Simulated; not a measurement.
# S on a GaAs(111) slab cut from the F-43m phase: a line through an energy map

How does the energy of S on a GaAs(111) slab cut from the F-43m phase (4 atoms of substrate and one adsorbate in a 1 × 1 cell) vary with position of S5 along the second surface vector, from above Ga4, at position of S5 along the first surface vector, from above Ga4 = 0.000?

Method: DFT PBE+D3(BJ), scalar-relativistic, plane waves, PAW.

8 further runs of the same task are left out: 8 set aside as unsound or not needed. Runs told in other sessions of the task aren't counted.

## 1. The structure to begin with

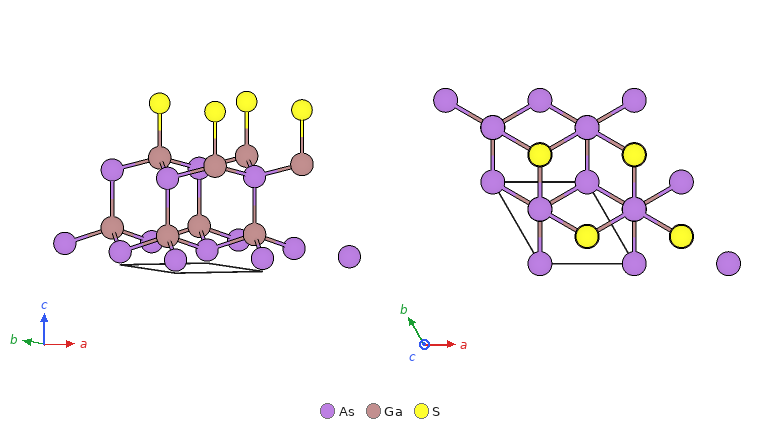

Start, viewed from the side (left, normal up) and from above (right); arsenic purple, gallium pink, sulfur yellow; 2×2 surface cells, with atoms on the cell's edges repeated; the outline under the slab is one cell, and the vacuum is left out.

Structure file:

```cif
data_structure
_symmetry_space_group_name_H-M 'P 1'
_symmetry_Int_Tables_number 1
_cell_length_a 4.0137
_cell_length_b 4.0137
_cell_length_c 21.4412
_cell_angle_alpha 90.000
_cell_angle_beta 90.000
_cell_angle_gamma 120.000
_cell_volume 299.14
loop_
_atom_site_label
_atom_site_type_symbol
_atom_site_fract_x
_atom_site_fract_y
_atom_site_fract_z
_atom_site_occupancy
As1 As 0.00000 0.00000 0.18656 1
Ga1 Ga 0.33333 0.66667 0.22477 1
As2 As 0.33333 0.66667 0.34874 1
Ga2 Ga 0.66667 0.33333 0.37970 1
S1 S 0.66667 0.33333 0.49630 1
```

This is the geometry of the first run shown, built on a cell relaxed beforehand with the same method.

## 2. Plan of the line

Atoms count from 1 in the order of the input.

S is moved over the surface cell at a fixed height above a rigid substrate; the origin of the map has the adsorbate above Ga4; the height is held at 2.50 Å.

- position of S5 along the first surface vector, from above Ga4: 9 values from 0.000 to 0.889, periodic
- position of S5 along the second surface vector, from above Ga4: 9 values from 0.000 to 0.889, periodic

Nothing else is relaxed. Points are written as (first, second).

The two vectors of the plane (Å): (4.014, 0.000, 0.000); (-2.007, 3.476, 0.000).

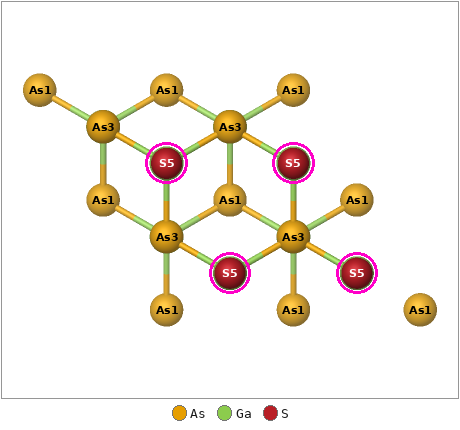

The geometry at (0/9, 0/9) of the map's two axes. Rings mark the moved atoms.

## 3. The run at (0/9, 0/9) of the map's two axes

A dipole layer in the vacuum cancels the field that periodic copies would set up if the slab's two faces differ.

Input file input.yaml:

```yaml
crystal:
  lattice:
    - [4.0137031116, 0.0, 0.0]
    - [-2.0068515558, 3.4759688579, 0.0]
    - [0.0, 0.0, 21.4411958002]
  atoms:
    - { symbol: As, position: [0.0, 0.0, 0.1865567591] }
    - { symbol: Ga, position: [0.3333333333, 0.6666666667, 0.2247679543] }
    - { symbol: As, position: [0.3333333333, 0.6666666667, 0.3487431006] }
    - { symbol: Ga, position: [0.6666666667, 0.3333333333, 0.3796987759] }
    - { symbol: S, position: [0.6666666667, 0.3333333333, 0.4962967504], spin: 2.0 }
basis:
  ecutwfc: 420
kpoints:
  mp_grid: { grid: [9, 9, 1] }
hamiltonian:
  xc: pbe
  pseudopotentials: { kind: paw, paw: { folder: soft_1 } }
  dispersion: d3bj
scf:
  occupations: { method: gaussian, width: 0.05 }
output:
  forces: true
  eigenvalues: true
  populations: true
magnetization:
  spin_polarized: true
efield:
  axis: 3
  dipole_correction: true
  ramp_width: 0.04
```

Command:

```
> dft run input.yaml --threads 1 --pin off --max-ram 3072MiB --backend cpu --events-out ev --progress --plain --runs-dir out
```

The log of the run, cut to the lines that bear on the results:

```text
Warning: RAYON_NUM_THREADS=1 ignored (pool sized by the plan → 1); use --threads N
[...]
Pseudopotentials: kind: paw
Pseudopotential: As, paw, valence charge 15, recommended cutoff 420 eV (normal), <dir>
Pseudopotential: Ga, paw, valence charge 13, recommended cutoff 420 eV (normal), <dir>
Pseudopotential: S, paw, valence charge 6, recommended cutoff 420 eV (normal), <dir>
Functional definition: PBE
[...]
Crystal: 5 atoms, lattice volume = 299.137 Å³
Basis set: ecut = 420 eV, 5891 PW (Γ), exchange–correlation on 54×54×288 points (8 copies of the dense FFT grid, shifted against one another)
Bands: 39, of which v1, the nominal top of the filled ones, is band 31 counted from 1 (30 counted from 0)
Symmetry: 6 space group operations
k-points: 12 of 81 (time reversal used)
[...]
Starting moments: Σ|m| = 2 μB on 1 of 5 sites
[...]
SCF iter   1: F=—  HF=-18180.476175 eV  |F-HF|=—  |Δ(HF+E_count)|=         —  Δρ=1.20e-2 (↑1.15e-2 ↓1.20e-2)  dr2=1.09e0  dr2_m=1.11e-1  M=1.639 μB ∫|m|=1.711 μB  β_m=0.30  ethr=1.77e-3  p=0.000 e·Å  D=1.20e-6 V/Å  ΔV_dip=-0.00 eV  dr2_dipole=1.19e-3  V_vac-E_F(+/−)=6.62/6.62 eV  [...]
spin=Collinear: LDOS preconditioning applied to the charge; magnetization (m = ρ↑ − ρ↓) channel mixes plain (no charge-response kernel on spin).
[...]
spin-set hold released at iteration 8 (site moments contracting): the magnetisation degrees of freedom join the quasi-Newton model from the next iteration; the mixer history was flushed
[...]
SCF converged after 18 iterations
Magnetization: 1.9489 μB (31.9744 up, 30.0256 down)
Absolute magnetization: 2.0051 μB (∫|ρ↑−ρ↓|, with the PAW one-centre terms)
Spin contamination: 0.0093 ħ² per cell (⟨S²⟩ above its minimum at these occupations)
Per-site moments (μB) at R_I (Å): [(0.20144731327251283, 1.0138759747887423), (0.015099588451946998, 1.0138759747887423), (0.10906733994393224, 0.9943278644309544), (-0.0045735093597471, 0.9943278644309544), (0.859209532701471, 1.0312500004790057)]
Free energy (F): -18180.502951 eV
[...]
E sigma→0 (E₀):  -18180.500899 eV
Entropy (-TS):   -0.004104 eV (-0.821 meV/atom)
Fermi energy:    -1.218633 eV
Dipole field:    D = -0.054553 V/Å  (p = -0.090183 e·Å, saw-weighted, corrected)
Work function:   Φ+ = 6.5861 eV   Φ− = 5.4165 eV
Levels:          The Fermi level and band energies are counted from a zero that moves with the ramp; work functions are not
[...]
--- Forces (eV/Å), atoms counted from 1 ---
  atom   1  As     0.00000000    -0.00000000     0.12455061
  atom   2  Ga     0.00000000    -0.00000000     0.40707503
  atom   3  As    -0.00000000    -0.00000000    -0.98224079
  atom   4  Ga     0.00000000    -0.00000000     1.90290975
  atom   5  S     -0.00000000    -0.00000000    -1.45227929
[...]
--- Band table (eV; the first three rows and the last of 24) ---
[...]
--- Löwdin populations: 5 sites ---
  site symbol       q [e]    m [muB]
     0     As     15.0033     0.4863
     1     Ga     12.9591    -0.0067
     2     As     14.9931     0.2295
     3     Ga     12.8573    -0.0493
     4      S      6.0619     1.2850
  spilling = 0.002020 (of n_electrons = 62.000000)
```

Wall time 50 s (1 thread of Arm Neoverse V2, shared host); peak memory 0.57 GiB.

Read from this run: work function 6.59 eV (top face), 5.42 eV (bottom face); dipole along +c -0.090 e·Å per cell.

## 4. Point (0/9, 2/9) of the map's two axes

Changes to input.yaml since step 3:

```diff
@@ -10,3 +10,3 @@
     - { symbol: Ga, position: [0.6666666667, 0.3333333333, 0.3796987759] }
-    - { symbol: S, position: [0.6666666667, 0.3333333333, 0.4962967504], spin: 2.0 }
+    - { symbol: S, position: [0.6666666667, 0.5555555556, 0.4962967504], spin: 2.0 }
 basis:
```

Command:

```
> dft run input.yaml --threads 1 --pin off --max-ram 3072MiB --backend cpu --events-out ev --progress --plain --runs-dir out
```

The log of the run, cut to the lines that bear on the results:

```text
Warning: RAYON_NUM_THREADS=1 ignored (pool sized by the plan → 1); use --threads N
[...]
[... 5 set-up lines as earlier in the session ...]
[...]
Crystal: 5 atoms, lattice volume = 299.137 Å³
Basis set: ecut = 420 eV, 5891 PW (Γ), exchange–correlation on 54×54×288 points (8 copies of the dense FFT grid, shifted against one another)
Bands: 39, of which v1, the nominal top of the filled ones, is band 31 counted from 1 (30 counted from 0)
Symmetry: 1 space group operations
k-points: 41 of 81 (time reversal used)
[...]
Starting moments: Σ|m| = 2 μB on 1 of 5 sites
[...]
Free energy (F): -18180.223166 eV
[...]
E sigma→0 (E₀):  -18180.222062 eV
Entropy (-TS):   -0.002207 eV (-0.441 meV/atom)
Fermi energy:    -1.238511 eV
Dipole field:    D = -0.049415 V/Å  (p = -0.081690 e·Å, saw-weighted, corrected)
Work function:   Φ+ = 6.5810 eV   Φ− = 5.5215 eV
Levels:          The Fermi level and band energies are counted from a zero that moves with the ramp; work functions are not
[...]
--- Forces (eV/Å), atoms counted from 1 ---
  atom   1  As     0.01730796     0.00357886     0.07739235
  atom   2  Ga    -0.02704742     0.02030411     0.36163232
  atom   3  As    -0.07809341     0.05441528    -0.81727402
  atom   4  Ga    -0.19545547     0.43820585     1.81637285
  atom   5  S      0.28328799    -0.51650473    -1.43812383
[...]
--- Band table (eV; the first three rows and the last of 82) ---
[...]
--- Löwdin populations: 5 sites ---
  site symbol       q [e]    m [muB]
     0     As     15.0096     0.4382
     1     Ga     12.9616    -0.0013
     2     As     14.9886     0.1962
     3     Ga     12.8450    -0.0504
     4      S      6.0729     1.3487
  spilling = 0.001971 (of n_electrons = 62.000000)
```

Wall time 2.6 min (1 thread of Arm Neoverse V2, shared host); peak memory 0.91 GiB.

From the log: work function 6.58 eV (top face), 5.52 eV (bottom face); dipole along +c -0.082 e·Å per cell.

## 5. The run at (0/9, 4/9) of the map's two axes

Changes to input.yaml since step 4:

```diff
@@ -10,3 +10,3 @@
     - { symbol: Ga, position: [0.6666666667, 0.3333333333, 0.3796987759] }
-    - { symbol: S, position: [0.6666666667, 0.5555555556, 0.4962967504], spin: 2.0 }
+    - { symbol: S, position: [0.6666666667, 0.7777777778, 0.4962967504], spin: 2.0 }
 basis:
```

Command:

```
> dft run input.yaml --threads 1 --pin off --max-ram 3072MiB --backend cpu --events-out ev --progress --plain --runs-dir out
```

The log of the run, cut to the lines that bear on the results:

```text
Warning: RAYON_NUM_THREADS=1 ignored (pool sized by the plan → 1); use --threads N
[...]
[... 5 set-up lines as earlier in the session ...]
[...]
Crystal: 5 atoms, lattice volume = 299.137 Å³
Basis set: ecut = 420 eV, 5891 PW (Γ), exchange–correlation on 54×54×288 points (8 copies of the dense FFT grid, shifted against one another)
Bands: 39, of which v1, the nominal top of the filled ones, is band 31 counted from 1 (30 counted from 0)
[... 1 set-up line as earlier in the session ...]
k-points: 41 of 81 (time reversal used)
[...]
Starting moments: Σ|m| = 2 μB on 1 of 5 sites
[...]
Free energy (F): -18179.729131 eV
[...]
E sigma→0 (E₀):  -18179.727921 eV
Entropy (-TS):   -0.002420 eV (-0.484 meV/atom)
Fermi energy:    -1.126724 eV
Dipole field:    D = -0.038787 V/Å  (p = -0.064120 e·Å, saw-weighted, corrected)
Work function:   Φ+ = 6.4011 eV   Φ− = 5.5694 eV
Levels:          The Fermi level and band energies are counted from a zero that moves with the ramp; work functions are not
[...]
--- Forces (eV/Å), atoms counted from 1 ---
  atom   1  As     0.02144280     0.01858436     0.12018727
  atom   2  Ga    -0.02254497    -0.00187038     0.12905961
  atom   3  As    -0.08865690    -0.03207950    -0.45292830
  atom   4  Ga    -0.01121434     0.26587770     1.25366296
  atom   5  S      0.10097455    -0.25051352    -1.04997384
[...]
--- Band table (eV; the first three rows and the last of 82) ---
[...]
--- Löwdin populations: 5 sites ---
  site symbol       q [e]    m [muB]
     0     As     15.0243     0.3405
     1     Ga     12.9715     0.0083
     2     As     14.9693     0.1631
     3     Ga     12.8247    -0.0632
     4      S      6.0902     1.4937
  spilling = 0.001935 (of n_electrons = 62.000000)
```

It took 2.3 min on 1 thread of Arm Neoverse V2, shared host; peak memory 0.9 GiB.

Read from this run: work function 6.40 eV (top face), 5.57 eV (bottom face); dipole along +c -0.064 e·Å per cell.

## 6. Point (0/9, 6/9) of the map's two axes

Changes to input.yaml since step 5:

```diff
@@ -10,3 +10,3 @@
     - { symbol: Ga, position: [0.6666666667, 0.3333333333, 0.3796987759] }
-    - { symbol: S, position: [0.6666666667, 0.7777777778, 0.4962967504], spin: 2.0 }
+    - { symbol: S, position: [0.6666666667, 1.0, 0.4962967504], spin: 2.0 }
 basis:
```

Command:

```
> dft run input.yaml --threads 1 --pin off --max-ram 3072MiB --backend cpu --events-out ev --progress --plain --runs-dir out
```

The log of the run, cut to the lines that bear on the results:

```text
Warning: RAYON_NUM_THREADS=1 ignored (pool sized by the plan → 1); use --threads N
[...]
[... 5 set-up lines as earlier in the session ...]
[...]
Crystal: 5 atoms, lattice volume = 299.137 Å³
Basis set: ecut = 420 eV, 5891 PW (Γ), exchange–correlation on 54×54×288 points (8 copies of the dense FFT grid, shifted against one another)
Bands: 39, of which v1, the nominal top of the filled ones, is band 31 counted from 1 (30 counted from 0)
[... 1 set-up line as earlier in the session ...]
k-points: 41 of 81 (time reversal used)
[...]
Starting moments: Σ|m| = 2 μB on 1 of 5 sites
[...]
Free energy (F): -18179.940714 eV
[...]
E sigma→0 (E₀):  -18179.939408 eV
Entropy (-TS):   -0.002612 eV (-0.522 meV/atom)
Fermi energy:    -1.203422 eV
Dipole field:    D = -0.044099 V/Å  (p = -0.072902 e·Å, saw-weighted, corrected)
Work function:   Φ+ = 6.5169 eV   Φ− = 5.5714 eV
Levels:          The Fermi level and band energies are counted from a zero that moves with the ramp; work functions are not
[...]
--- Forces (eV/Å), atoms counted from 1 ---
  atom   1  As     0.02039705     0.01215139     0.07883845
  atom   2  Ga    -0.00161437    -0.03705731     0.26126156
  atom   3  As    -0.02891383    -0.09593034    -0.63694333
  atom   4  Ga     0.34183188    -0.40468874     1.53941727
  atom   5  S     -0.33170150     0.52552774    -1.24256083
[...]
--- Band table (eV; the first three rows and the last of 82) ---
[...]
--- Löwdin populations: 5 sites ---
  site symbol       q [e]    m [muB]
     0     As     15.0168     0.3891
     1     Ga     12.9664     0.0032
     2     As     14.9796     0.1744
     3     Ga     12.8339    -0.0551
     4      S      6.0828     1.4220
  spilling = 0.001944 (of n_electrons = 62.000000)
```

Wall time 2.6 min (1 thread of Arm Neoverse V2, shared host); peak memory 0.9 GiB.

From the log: work function 6.52 eV (top face), 5.57 eV (bottom face); dipole along +c -0.073 e·Å per cell.

## 7. The run at (0/9, 8/9) of the map's two axes

Changes to input.yaml since step 6:

```diff
@@ -10,3 +10,3 @@
     - { symbol: Ga, position: [0.6666666667, 0.3333333333, 0.3796987759] }
-    - { symbol: S, position: [0.6666666667, 1.0, 0.4962967504], spin: 2.0 }
+    - { symbol: S, position: [0.6666666667, 1.2222222222, 0.4962967504], spin: 2.0 }
 basis:
```

Command:

```
> dft run input.yaml --threads 1 --pin off --max-ram 3072MiB --backend cpu --events-out ev --progress --plain --runs-dir out
```

The log of the run, cut to the lines that bear on the results:

```text
Warning: RAYON_NUM_THREADS=1 ignored (pool sized by the plan → 1); use --threads N
[...]
[... 5 set-up lines as earlier in the session ...]
[...]
Crystal: 5 atoms, lattice volume = 299.137 Å³
Basis set: ecut = 420 eV, 5891 PW (Γ), exchange–correlation on 54×54×288 points (8 copies of the dense FFT grid, shifted against one another)
Bands: 39, of which v1, the nominal top of the filled ones, is band 31 counted from 1 (30 counted from 0)
[... 1 set-up line as earlier in the session ...]
k-points: 41 of 81 (time reversal used)
[...]
Starting moments: Σ|m| = 2 μB on 1 of 5 sites
[...]
Free energy (F): -18180.431064 eV
[...]
E sigma→0 (E₀):  -18180.429568 eV
Entropy (-TS):   -0.002991 eV (-0.598 meV/atom)
Fermi energy:    -1.232816 eV
Dipole field:    D = -0.053237 V/Å  (p = -0.088007 e·Å, saw-weighted, corrected)
Work function:   Φ+ = 6.5947 eV   Φ− = 5.4532 eV
Levels:          The Fermi level and band energies are counted from a zero that moves with the ramp; work functions are not
[...]
--- Forces (eV/Å), atoms counted from 1 ---
  atom   1  As     0.00082642     0.01242820     0.10193156
  atom   2  Ga     0.00586187    -0.02175506     0.40588390
  atom   3  As     0.02105234    -0.05656291    -0.94058739
  atom   4  Ga     0.13742261    -0.21046348     1.90641356
  atom   5  S     -0.16516361     0.27635433    -1.47364312
[...]
--- Band table (eV; the first three rows and the last of 82) ---
[...]
--- Löwdin populations: 5 sites ---
  site symbol       q [e]    m [muB]
     0     As     15.0049     0.4750
     1     Ga     12.9594    -0.0048
     2     As     14.9926     0.2192
     3     Ga     12.8539    -0.0494
     4      S      6.0650     1.3015
  spilling = 0.002005 (of n_electrons = 62.000000)
```

Run time: 2.6 min. Hardware: 1 thread of Arm Neoverse V2, shared host; peak memory 0.9 GiB.

Read from this run: work function 6.59 eV (top face), 5.45 eV (bottom face); dipole along +c -0.088 e·Å per cell.

## 8. The line in numbers

| position of S5 along the second surface vector, from above Ga4 | step | energy (eV) | slope (eV per unit fraction) | work function of the top face (eV) | dipole moment (e·Å) |
| --- | --- | --- | --- | --- | --- |
| 0.000 | 3 | 0.00 | 0.00 | 6.586 | −0.090 |
| 0.111 | – | 0.07 | 1.29 | 6.595 | −0.088 |
| 0.222 | 4 | 0.28 | 2.36 | 6.581 | −0.082 |
| 0.333 | – | 0.56 | 2.49 | 6.517 | −0.073 |
| 0.444 | 5 | 0.77 | 1.07 | 6.401 | −0.064 |
| 0.556 | – | 0.77 | −1.07 | 6.401 | −0.064 |
| 0.667 | 6 | 0.56 | −2.49 | 6.517 | −0.073 |
| 0.778 | – | 0.28 | −2.36 | 6.581 | −0.082 |
| 0.889 | 7 | 0.07 | −1.29 | 6.595 | −0.088 |

Energies count from the lowest point of the line. Rows without a step come from runs not printed here or follow by symmetry. Slopes come from the forces (and the stress, where the cell changes), not from differences of energies.

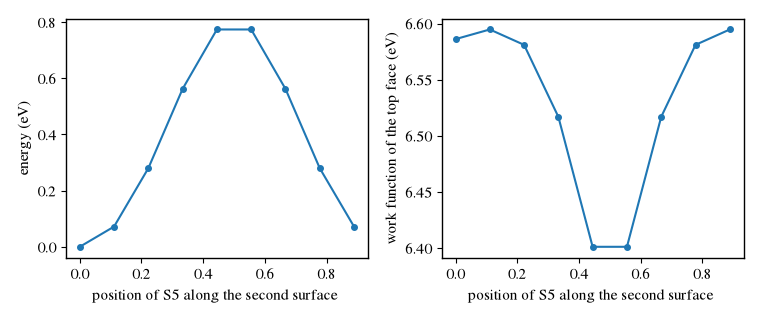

Energy and work function of the top face along the line.

The lowest point computed on the line is at 0.000. The highest point computed, at 0.444, lies 0.77 eV above the lowest. This is one cut through a surface in two coordinates; it holds the lowest point sampled, which need not be a minimum. The host is rigid and the atom is kept to this plane, so wells and barriers of the map are not those of diffusion.
